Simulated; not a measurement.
# Ca: vibrational heat capacity

Calcium (Ca), cubic, space group Fm3̄m (No. 225); a = 5.342 Å. The phonons behind the curve were computed with LDA from force constants that density-functional perturbation theory gave on 4 × 4 × 4 wavevectors (a plane-wave cutoff of 816 eV and 12 × 12 × 12 k-points).

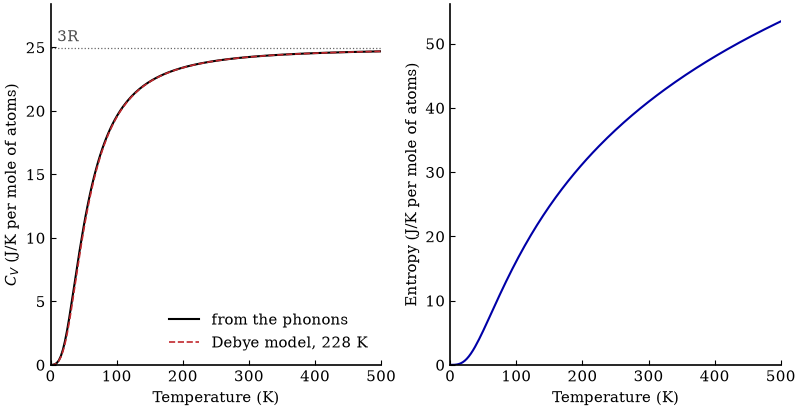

At 300 K the heat capacity is 24.2 J/K per mole of atoms, 97 % of the classical 3R = 24.9. Half of 3R is reached at 56 K and 90 % at 155 K. The highest phonon frequency is 178 cm⁻¹, which corresponds to 257 K: far below that temperature the stiffest modes are hardly excited. The dashed line is a Debye model with 228 K, taken from the second moment of the spectrum. It departs most near 38 K, where it is 0.4 J/K lower than the sum over the computed modes. The vibrational entropy at 300 K is 41.0 J/K per mole of atoms. All of this is harmonic, at constant volume.

Measured cost: 79 s on 4 threads of Intel Xeon at 2.70GHz, shared host (DFPT phonons, LDA, Ca, 1 atom, k-mesh 12×12×12, cutoff 816.3 eV, q-mesh 4×4×4).
